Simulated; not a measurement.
## Geometry relaxation of LaIrSi (part 1 of 2)

The run: geometry relaxation of LaIrSi (P2₁3, 12 atoms in the cell). Method and program: DFT PBE, scalar-relativistic, plane waves, PAW, no spin polarisation.

The structure derives from an entry of the Crystallography Open Database. Figures and captions count atoms from 1; the log counts them from 0 in places.

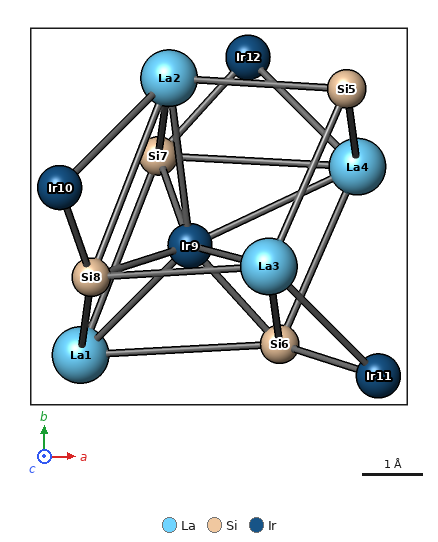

Figure 1. The input geometry (ball-and-stick view of the cell of the calculation, along the c axis; atoms are numbered from 1 in the order of the input).

Input:
```yaml
crystal:
  lattice:
    - [6.3841396902, 0.0, 0.0]
    - [0.0, 6.3841396902, 0.0]
    - [0.0, 0.0, 6.3841396902]
  atoms:
    - { symbol: La, position: [0.1325, 0.1325, 0.1325] }
    - { symbol: La, position: [0.3675, 0.8675, 0.6325] }
    - { symbol: La, position: [0.6325, 0.3675, 0.8675] }
    - { symbol: La, position: [0.8675, 0.6325, 0.3675] }
    - { symbol: Si, position: [0.839, 0.839, 0.839] }
    - { symbol: Si, position: [0.661, 0.161, 0.339] }
    - { symbol: Si, position: [0.339, 0.661, 0.161] }
    - { symbol: Si, position: [0.161, 0.339, 0.661] }
    - { symbol: Ir, position: [0.423, 0.423, 0.423] }
    - { symbol: Ir, position: [0.077, 0.577, 0.923] }
    - { symbol: Ir, position: [0.923, 0.077, 0.577] }
    - { symbol: Ir, position: [0.577, 0.923, 0.077] }
basis:
  ecutwfc: 420
  ecutrho_ratio: 4
kpoints:
  mp_grid: { grid: [4, 4, 4] }
hamiltonian:
  xc: pbe
scf:
  occupations: { method: gaussian, width: 0.05 }
output:
  forces: true
  stress: true
  eigenvalues: true
relax:
  f_tol: 0.01
  max_steps: 60
  cell: { stress_tol: 0.04 }
```

Launched with:
```bash
dft run input.yaml --threads 4 --pin off --max-ram 8192MiB --backend cpu --events-out ev --progress --plain --runs-dir out
```

What the program printed:
```
Engine: dft, aarch64-unknown-linux-gnu
Pseudopotentials: kind: paw
Pseudopotential: La, paw, valence charge 11, recommended cutoff 420 eV (normal), La.paw
Pseudopotential: Si, paw, valence charge 4, recommended cutoff 420 eV (normal), Si.paw
Pseudopotential: Ir, paw, valence charge 17, recommended cutoff 420 eV (normal), Ir.paw
Functional definition: PBE
  parameter kappa = 0.804
  parameter beta = 0.06672455060314922
  exchange = pbe_x(kappa = kappa, mu = beta*pi^2/3)
  correlation = pbe_c(beta = beta)
Crystal: 12 atoms, lattice volume = 260.200 Å³
Basis set: ecut = 420 eV, 5041 PW (Γ), exchange–correlation on 90×90×90 points (8 copies of the dense FFT grid, shifted against one another)
Bands: 77, of which v1, the nominal top of the filled ones, is band 64 counted from 1 (63 counted from 0)
Symmetry: 12 space group operations
Space group: P213 (ITA 198), of the structure as read, at distance tolerance 6.4e-5 Å
k-points: 11 of 64 (time reversal used)
Non-local potential: La, projectors of the file, l = 0: 3, l = 1: 2, l = 2: 2, l = 3: 3
Non-local potential: Si, projectors of the file, l = 0: 2, l = 1: 2, l = 2: 2
Non-local potential: Ir, projectors of the file, l = 0: 3, l = 1: 2, l = 2: 2, l = 3: 1
PAW form: soft (Blöchl's): semilocal exchange-correlation on the pseudo side does not see the compensation charge
PAW one-centre angular grid: La, 590 points (default); XC on 64 Gauss nodes
PAW one-centre angular grid: Si, 110 points (default); XC on 64 Gauss nodes
PAW one-centre angular grid: Ir, 590 points (default); XC on 64 Gauss nodes
Initial density: superposition of atomic densities (neutral atoms: chi_scale 0, normalization atom), corrected by the library's trained network
Initial wavefunctions: pseudopotential atomic-orbital guess
Functional: x = pbe(κ = 0.804, μ = 0.2195149727645171), c = pbe(β = 0.06672455060314922)
SCF iter   1: F=—  HF=-75296.546071 eV  |F-HF|=—  |Δ(HF+E_count)|=         —  Δρ=2.82e-3  dr2=1.48e-2  ethr=1.77e-3  ⟨swp⟩=6.9  Hψ=3512  notcnv=0  defer=3
preconditioner: auto → Kerker (q_TF=auto, 2.424 Å⁻¹)  [metal: Δε(μ)=0.044 eV  Ē_g=8.293 eV  σ=0.050 eV  W_gap=0.46  n_scr=80 (ndim 8)  ℏωp=21.6 eV  f_vac=0.000  D(μ)=6.79/eV (n_scr^D=32)]
SCF iter   2: F=—  HF=-75296.554160 eV  |F-HF|=—  |Δ(HF+E_count)|=   8.09e-3  Δρ=1.58e-3  dr2=3.27e-3  ethr=1.16e-5  ⟨swp⟩=2.5  Hψ=1736  notcnv=0  defer=51
SCF iter   3: F=—  HF=-75296.555526 eV  |F-HF|=—  |Δ(HF+E_count)|=   1.37e-3  Δρ=6.83e-4  dr2=1.13e-3  ethr=2.56e-6  ⟨swp⟩=2.3  Hψ=1244  notcnv=0  defer=51
SCF iter   4: F=—  HF=-75296.555850 eV  |F-HF|=—  |Δ(HF+E_count)|=   3.24e-4  Δρ=1.24e-4  dr2=3.93e-5  ethr=8.86e-7  ⟨swp⟩=2.0  Hψ=1136  notcnv=0  defer=51
SCF iter   5: F=—  HF=-75296.555717 eV  |F-HF|=—  |Δ(HF+E_count)|=   1.33e-4  Δρ=4.45e-5  dr2=6.78e-6  ethr=3.07e-8  ⟨swp⟩=2.2  Hψ=1439  notcnv=0  defer=51
SCF iter   6: F=—  HF=-75296.555719 eV  |F-HF|=—  |Δ(HF+E_count)|=   1.73e-6  Δρ=1.11e-5  dr2=3.82e-7  ethr=5.30e-9  ⟨swp⟩=2.2  Hψ=1043  notcnv=0  defer=51
SCF iter   7: F=-75296.555719 eV  HF=-75296.555719 eV  |F-HF|=3.35e-9  |Δ(HF+E_count)|=   1.11e-7  Δρ=3.12e-6  dr2=2.93e-8  ethr=7.81e-11  ⟨swp⟩=14.8  Hψ=4183  notcnv=0
SCF 1 converged in 7 iterations: F = -75296.555719 eV  dr2 = 2.93e-8
  greatest PAW one-centre occupation: 1.000 electrons in one spin orbital (limit 2), on the Ir atom at site 9 (counted from 0), in its partial waves of l = 0
relax step   1: F+E_penalty+E_count = -75296.55571932 eV  Δ(F+E_penalty+E_count) = +0.000e0 eV  max|allowed force component| = 8.966e-2 eV/Å  Δτ_max = 0.0000 Å  P = +2.617 GPa  Ω = 260.200 Å³  (7 SCF iters, dr2 threshold 1.00e-7 eV, accepted)
Crystal: 12 atoms, lattice volume = 268.592 Å³
Basis set: ecut = 420 eV, 5257 PW (Γ), exchange–correlation on 90×90×90 points (8 copies of the dense FFT grid, shifted against one another)
Initial density: handed on by an earlier stage of this run
Initial wavefunctions: those handed on with the density
iter 1 solved again at ethr=5.10e-5 eV; its pass at ethr=3.10e-3 eV (dr2=6.53e-2 eV) is discarded
SCF iter   1: F=—  HF=-75296.610779 eV  |F-HF|=—  |Δ(HF+E_count)|=         —  Δρ=3.55e-3  dr2=7.12e-2  ethr=5.10e-5  ⟨swp⟩=2.0  Hψ=4677  notcnv=0
preconditioner: auto → Kerker (q_TF=auto, 2.411 Å⁻¹)  [metal: Δε(μ)=0.042 eV  Ē_g=8.216 eV  σ=0.050 eV  W_gap=0.44  n_scr=80 (ndim 8)  ℏωp=21.3 eV  f_vac=0.000  D(μ)=7.22/eV (n_scr^D=56)]
SCF iter   2: F=—  HF=-75296.599495 eV  |F-HF|=—  |Δ(HF+E_count)|=   1.13e-2  Δρ=1.26e-3  dr2=5.11e-3  ethr=5.10e-5  ⟨swp⟩=3.5  Hψ=1387  notcnv=0
SCF iter   3: F=—  HF=-75296.598799 eV  |F-HF|=—  |Δ(HF+E_count)|=   6.96e-4  Δρ=6.69e-4  dr2=1.87e-3  ethr=3.99e-6  ⟨swp⟩=2.4  Hψ=1494  notcnv=0
SCF iter   4: F=—  HF=-75296.598422 eV  |F-HF|=—  |Δ(HF+E_count)|=   3.78e-4  Δρ=2.21e-4  dr2=2.47e-4  ethr=1.46e-6  ⟨swp⟩=2.5  Hψ=1432  notcnv=0
SCF iter   5: F=—  HF=-75296.598231 eV  |F-HF|=—  |Δ(HF+E_count)|=   1.91e-4  Δρ=3.87e-5  dr2=7.44e-6  ethr=1.93e-7  ⟨swp⟩=2.1  Hψ=1361  notcnv=0
SCF iter   6: F=-75296.598230 eV  HF=-75296.598230 eV  |F-HF|=1.35e-8  |Δ(HF+E_count)|=   5.26e-7  Δρ=5.85e-6  dr2=1.30e-7  ethr=9.37e-10  ⟨swp⟩=13.6  Hψ=5258  notcnv=0
SCF 2 converged in 6 iterations: F = -75296.598230 eV  dr2 = 1.30e-7
  greatest PAW one-centre occupation: 1.000 electrons in one spin orbital (limit 2), on the Ir atom at site 11 (counted from 0), in its partial waves of l = 0
relax step   2: F+E_penalty+E_count = -75296.59823032 eV  Δ(F+E_penalty+E_count) = -4.251e-2 eV  max|allowed force component| = 3.937e-2 eV/Å  Δτ_max = 0.0244 Å  P = -1.120 GPa  Ω = 268.592 Å³  energy of the carried Pulay correction = -1.405e-3 eV  (6 SCF iters, dr2 threshold 1.20e-6 eV, accepted)
Crystal: 12 atoms, lattice volume = 266.123 Å³
Basis set: ecut = 420 eV, 5185 PW (Γ), exchange–correlation on 90×90×90 points (8 copies of the dense FFT grid, shifted against one another)
iter 1 solved again at ethr=4.27e-6 eV; its pass at ethr=3.10e-3 eV (dr2=5.46e-3 eV) is discarded
SCF iter   1: F=—  HF=-75296.613189 eV  |F-HF|=—  |Δ(HF+E_count)|=         —  Δρ=1.34e-3  dr2=7.03e-3  ethr=4.27e-6  ⟨swp⟩=2.2  Hψ=4443  notcnv=0
preconditioner: auto → Kerker (q_TF=auto, 2.415 Å⁻¹)  [metal: Δε(μ)=0.034 eV  Ē_g=8.225 eV  σ=0.050 eV  W_gap=0.37  n_scr=80 (ndim 8)  ℏωp=21.4 eV  f_vac=0.000  D(μ)=7.56/eV (n_scr^D=56)]
SCF iter   2: F=—  HF=-75296.612017 eV  |F-HF|=—  |Δ(HF+E_count)|=   1.17e-3  Δρ=6.24e-4  dr2=1.20e-3  ethr=4.27e-6  ⟨swp⟩=2.0  Hψ=1132  notcnv=0
SCF iter   3: F=—  HF=-75296.611804 eV  |F-HF|=—  |Δ(HF+E_count)|=   2.13e-4  Δρ=3.34e-4  dr2=4.32e-4  ethr=9.39e-7  ⟨swp⟩=2.0  Hψ=1440  notcnv=0
SCF iter   4: F=—  HF=-75296.611543 eV  |F-HF|=—  |Δ(HF+E_count)|=   2.61e-4  Δρ=5.78e-5  dr2=1.19e-5  ethr=3.37e-7  ⟨swp⟩=2.7  Hψ=1417  notcnv=0
SCF iter   5: F=-75296.611543 eV  HF=-75296.611543 eV  |F-HF|=1.00e-8  |Δ(HF+E_count)|=   9.36e-9  Δρ=1.49e-5  dr2=6.28e-7  ethr=9.37e-10  ⟨swp⟩=11.3  Hψ=5456  notcnv=0
SCF 3 converged in 5 iterations: F = -75296.611543 eV  dr2 = 6.28e-7
relax step   3: F+E_penalty+E_count = -75296.61154304 eV  Δ(F+E_penalty+E_count) = -1.331e-2 eV  max|allowed force component| = 1.819e-2 eV/Å  Δτ_max = 0.0127 Å  P = -0.098 GPa  Ω = 266.123 Å³  energy of the carried Pulay correction = -9.959e-4 eV  (5 SCF iters, dr2 threshold 1.20e-6 eV, accepted)
Crystal: 12 atoms, lattice volume = 265.834 Å³
iter 1 solved again at ethr=4.81e-7 eV; its pass at ethr=3.10e-3 eV (dr2=6.15e-4 eV) is discarded
SCF iter   1: F=—  HF=-75296.613063 eV  |F-HF|=—  |Δ(HF+E_count)|=         —  Δρ=5.19e-4  dr2=6.52e-4  ethr=4.81e-7  ⟨swp⟩=2.7  Hψ=3954  notcnv=0
preconditioner: auto → Kerker (q_TF=auto, 2.415 Å⁻¹)  [metal: Δε(μ)=0.036 eV  Ē_g=8.240 eV  σ=0.050 eV  W_gap=0.39  n_scr=80 (ndim 8)  ℏωp=21.4 eV  f_vac=0.000  D(μ)=7.77/eV (n_scr^D=56)]
SCF iter   2: F=—  HF=-75296.612919 eV  |F-HF|=—  |Δ(HF+E_count)|=   1.44e-4  Δρ=2.87e-4  dr2=2.32e-4  ethr=4.81e-7  ⟨swp⟩=1.8  Hψ=1394  notcnv=0
SCF iter   3: F=—  HF=-75296.612861 eV  |F-HF|=—  |Δ(HF+E_count)|=   5.81e-5  Δρ=8.56e-5  dr2=3.17e-5  ethr=1.81e-7  ⟨swp⟩=2.1  Hψ=1198  notcnv=0
SCF iter   4: F=—  HF=-75296.612854 eV  |F-HF|=—  |Δ(HF+E_count)|=   7.33e-6  Δρ=3.34e-5  dr2=5.17e-6  ethr=2.48e-8  ⟨swp⟩=2.1  Hψ=1548  notcnv=0
SCF iter   5: F=—  HF=-75296.612693 eV  |F-HF|=—  |Δ(HF+E_count)|=   1.61e-4  Δρ=9.33e-6  dr2=3.63e-7  ethr=4.04e-9  ⟨swp⟩=2.1  Hψ=1135  notcnv=0
SCF iter   6: F=-75296.612693 eV  HF=-75296.612693 eV  |F-HF|=2.33e-9  |Δ(HF+E_count)|=   2.13e-8  Δρ=1.90e-6  dr2=1.18e-8  ethr=1.88e-11  ⟨swp⟩=10.5  Hψ=4944  notcnv=0
SCF 4 converged in 6 iterations: F = -75296.612693 eV  dr2 = 1.18e-8
relax step   4: F+E_penalty+E_count = -75296.61269272 eV  Δ(F+E_penalty+E_count) = -1.150e-3 eV  max|allowed force component| = 7.267e-3 eV/Å  Δτ_max = 0.0060 Å  P = +0.033 GPa  Ω = 265.834 Å³  energy of the carried Pulay correction = -9.480e-4 eV  (6 SCF iters, dr2 threshold 2.40e-8 eV, accepted)
Initial wavefunctions: pseudopotential atomic-orbital guess (no wavefunctions were taken with the density)
iter 1 solved again at ethr=8.26e-7 eV; its pass at ethr=3.10e-3 eV (dr2=1.06e-3 eV) is discarded
SCF iter   1: F=—  HF=-75296.613593 eV  |F-HF|=—  |Δ(HF+E_count)|=         —  Δρ=1.09e-4  dr2=1.03e-6  ethr=8.26e-7  ⟨swp⟩=3.0  Hψ=5854  notcnv=0
eigensolver tolerance schedule: the retry pair's looser diagonalisation over-reported the residual by 1020.99 of it (diagonalisation noise at 0.37 of the residual, at the tolerance the schedule requests for it); recorded, not acted on — ethr = c·dr2/N_el stays at c = 1.0e-1
preconditioner: auto → Kerker (q_TF=auto, 2.415 Å⁻¹)  [metal: Δε(μ)=0.036 eV  Ē_g=8.242 eV  σ=0.050 eV  W_gap=0.39  n_scr=80 (ndim 8)  ℏωp=21.4 eV  f_vac=0.000  D(μ)=7.77/eV (n_scr^D=56)]
SCF iter   2: F=—  HF=-75296.613558 eV  |F-HF|=—  |Δ(HF+E_count)|=   3.46e-5  Δρ=5.52e-5  dr2=2.67e-7  ethr=8.08e-10  ⟨swp⟩=3.0  Hψ=1871  notcnv=0
SCF iter   3: F=—  HF=-75296.613602 eV  |F-HF|=—  |Δ(HF+E_count)|=   4.42e-5  Δρ=2.09e-6  dr2=1.68e-8  ethr=2.08e-10  ⟨swp⟩=2.8  Hψ=1543  notcnv=0
SCF iter   4: F=—  HF=-75296.613602 eV  |F-HF|=—  |Δ(HF+E_count)|=   1.12e-8  Δρ=5.73e-7  dr2=6.16e-10  ethr=1.31e-11  ⟨swp⟩=2.0  Hψ=1146  notcnv=0
SCF iter   5: F=—  HF=-75296.613602 eV  |F-HF|=—  |Δ(HF+E_count)|=  2.91e-10  Δρ=1.58e-7  dr2=9.19e-11  ethr=1.00e-12  ⟨swp⟩=11.7  Hψ=4087  notcnv=0
SCF iter   6: F=-75296.613602 eV  HF=-75296.613602 eV  |F-HF|=2.91e-11  |Δ(HF+E_count)|=  1.46e-11  Δρ=3.96e-8  dr2=6.43e-12  ethr=1.00e-12  ⟨swp⟩=4.0  Hψ=2945  notcnv=0
SCF 5 converged in 6 iterations: F = -75296.613602 eV  dr2 = 6.43e-12
  greatest PAW one-centre occupation: 1.000 electrons in one spin orbital (limit 2), on the Ir atom at site 10 (counted from 0), in its partial waves of l = 0
relax step   5: F+E_penalty+E_count = -75296.61360234 eV  Δ(F+E_penalty+E_count) = -9.096e-4 eV  max|allowed force component| = 7.270e-3 eV/Å  Δτ_max = 0.0000 Å  P = +0.032 GPa  Ω = 265.834 Å³  stress off target by 3.21e-2 GPa  SCF on the basis re-selected at this cell (its energy is not comparable with the rows above)  (6 SCF iters)
```

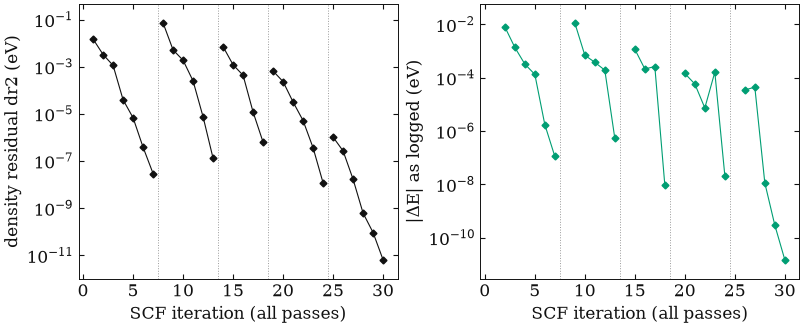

Figure 2. Convergence of the self-consistent field: density residual dr2 and size of the energy change against the SCF iteration. The dotted lines part the SCF passes of the relaxation: geometry steps, rejected trials and re-solves on a re-selected basis. The 5 passes take 5 to 7 iterations each, 30 in all.

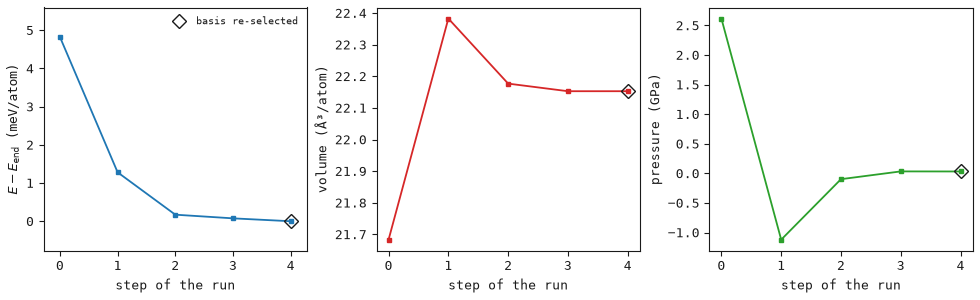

Figure 3. Progress of the relaxation, step by step (the first geometry is step 0 here and step 1 in the log).

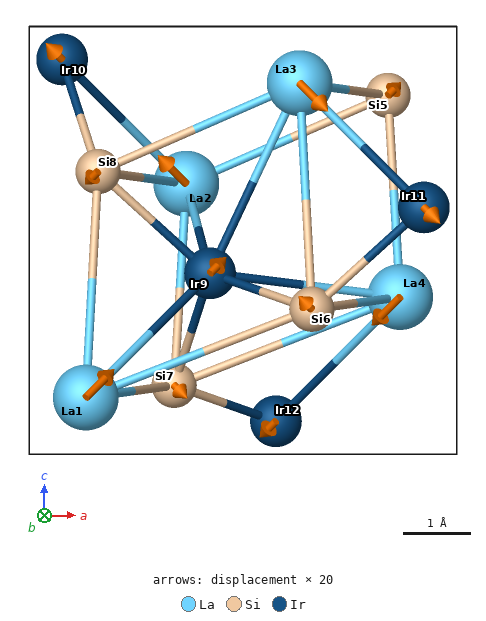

Figure 4. The starting structure with the displacements (without the part carried along by the change of the cell) as orange arrows, magnified 20 times (ball-and-stick view of the cell of the calculation, along the b axis). Over 3 geometry steps the energy falls by 4.7 meV per atom. The largest force component goes from 0.09 to 0.0073 eV/Å. The pressure goes from 2.62 to 0.03 GPa. The largest moves relative to the cell, 0.037 Å, are those of La1, La2, La3 and La4. Largest moves by element: La 0.037 Å, Ir 0.021 Å, Si 0.017 Å. Cell: a = b = c 6.384 → 6.430 Å (+0.7 %). Volume +2.2 %. Among the contacts that change: La1–Si6 3.291 → 3.337 Å, La1–Si5 3.245 → 3.289 Å, Si5–Ir10 2.322 → 2.341 Å, La1–Ir9 3.212 → 3.220 Å. The space group stays P2_13 (No. 198). A last SCF at the same geometry on a re-selected plane-wave basis shifts the energy by −0.1 meV per atom. (Atoms are counted from 1 in the order of the input.)

```
basis re-selected at this cell: Δ(F+E_penalty+E_count) = -9.096e-4 eV, ΔP = -0.001 GPa vs the last step (what re-selecting the basis moved, of the pressure what is left beyond the Pulay correction that the steps carried, after the strain that the cell walked since its last selection, with what the two solves' SCF thresholds leave and, on support functions, any second-order correction that the steps lacked; it is no measure of the basis error at this ecutwfc). This SCF's stress stands 3.21e-2 GPa from its target on what of the cell is left free (relax.cell.stress_tol is 4.00e-2 GPa) and its largest allowed force component is 7.27e-3 eV/Å (relax.f_tol is 1.00e-2 eV/Å): within both
SCF converged after 6 iterations
Free energy (F): -75296.613602 eV
Harris-Foulkes:  -75296.613602 eV  (|F-HF|=2.91e-11)
Internal energy: -75296.603888 eV  (E = F + TS)
E sigma→0 (E₀):  -75296.608745 eV
Entropy (-TS):   -0.009715 eV (-0.810 meV/atom)
Fermi energy:    13.308111 eV
```

Timing: the PBE cell relaxation behind this (12 atoms in its input) took 41 s of wall time on 4 threads of Arm Neoverse V1, with a peak memory of 0.84 GiB. The host was shared, and the program was a development build.
